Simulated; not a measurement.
The system is KHgClF2 (model structure), space group P2/m.

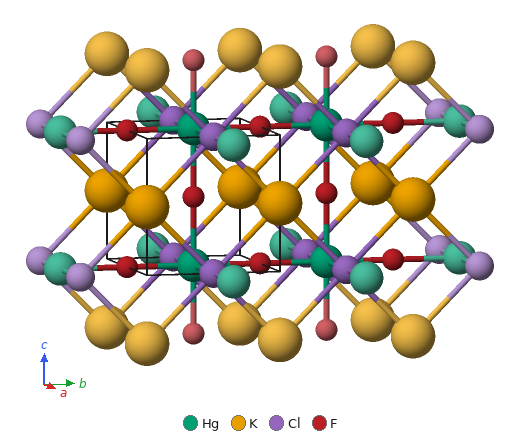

The structure (mercury teal, potassium orange, chlorine purple, fluorine red). 1×2×1 cells are drawn. Some periodic images of atoms are drawn too.

The structure is tetragonal, space group P4/mmm (No. 123). Conventional cell: a = 4.615 Å, b = 4.615 Å, c = 5.318 Å, α = 90.00°, β = 90.00°, γ = 90.00°. Hg has 4 F at 2.31 Å and 2 Cl at 2.66 Å nearest. Nearest to K lie 4 Cl at 3.26 Å. Cl has 2 Hg at 2.66 Å and 4 K at 3.26 Å nearest. F has 2 Hg at 2.31 Å nearest. 1 of the 3 F atoms of the cell replaced by Cl in the Cmmm structure of KHgF3. Farther neighbours and most contacts between anions are not listed. That group holds within 0.01 Å; judged at 0.001 Å it is P2/m (No. 10).

```xyz
5
Lattice="3.7618 -3.7592 0.0000 3.2614 3.2652 0.0000 0.0000 0.0000 4.6150" Properties=species:S:1:pos:R:3 pbc="T T T"
Hg    3.5116   -0.2470    0.0000
K     0.0000    0.0000    2.3075
Cl    1.6307    1.6326    0.0000
F     1.8809   -1.8796    0.0000
F     3.5116   -0.2470    2.3075
```

Level of theory: DFT, PBE, plane-wave PAW, default files, scalar-relativistic, ground state. Run with cutoff 420 eV, 4×5×5 k-mesh, Fermi-Dirac occupations, smearing width 0.05 eV, k spacing 0.3 Å⁻¹, paw, geometry relaxed.

Question: What does the calculation give for the electronic bands?

The 50 valence electrons fill 25 bands exactly, which allows a gap. The path shows an indirect gap of 0.35 eV (valence top at E, conduction bottom at Γ). The least direct gap is 2.09 eV.

Electronic bands along the path, in eV, zero at the Fermi level; v1 is the highest filled band, c1 the lowest empty one:

```csv
point,v4,v3,v2,v1,c1,c2,c3,c4
Γ,-2.12,-1.93,-1.93,-1.93,0.17,5.30,6.18,7.71
Y,-2.13,-2.13,-1.77,-1.77,3.08,5.52,6.49,7.79
H,-1.89,-1.84,-1.74,-0.20,4.32,6.06,6.96,7.83
C,-1.89,-1.84,-1.74,-0.20,4.32,6.06,6.96,7.83
E,-1.69,-1.69,-0.19,-0.18,5.40,5.73,5.73,6.91
M1,-1.69,-1.69,-0.19,-0.18,5.40,5.73,5.73,6.91
A,-1.93,-1.93,-1.79,-0.19,3.92,7.04,7.61,7.61
X,-2.05,-2.03,-1.92,-1.84,2.67,6.06,7.50,8.34
H1,-1.89,-1.84,-1.74,-0.20,4.32,6.06,6.96,7.83
jump to M,-1.69,-1.69,-0.19,-0.18,5.40,5.73,5.73,6.91
D,-1.89,-1.84,-1.74,-0.20,4.32,6.06,6.96,7.83
Z,-2.05,-2.03,-1.92,-1.84,2.67,6.06,7.50,8.34
jump to Y,-2.13,-2.13,-1.77,-1.77,3.08,5.52,6.49,7.79
D,-1.89,-1.84,-1.74,-0.20,4.32,6.06,6.96,7.83
```

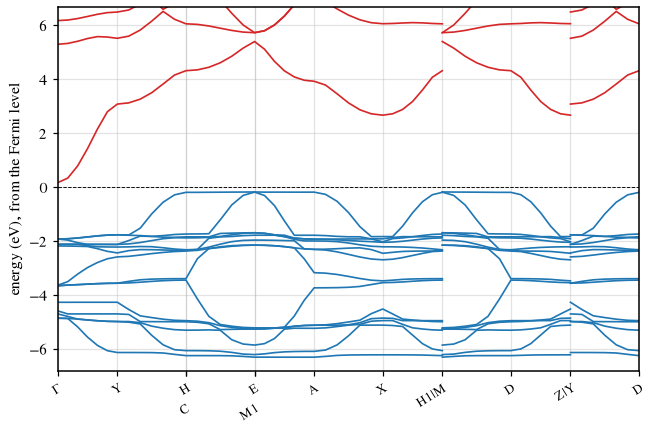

Electronic bands along the path; lines of filled and empty bands in two colours.

Measured cost: 13 s on 2 threads of AMD EPYC 7571, shared host (SCF and bands, PBE, KHgClF2, 5 atoms, k-mesh 4×5×5, cutoff 420 eV).

[Logs are printed without paths, hosts, clocks, repeated set-up lines and the standing remarks that a program may print on its own settings, such as how far it seeks lower states.]

[Hosts, paths, dates, database ids (printed as entryN), source tags and the programs' standing remarks are cut or masked in the printed files.]
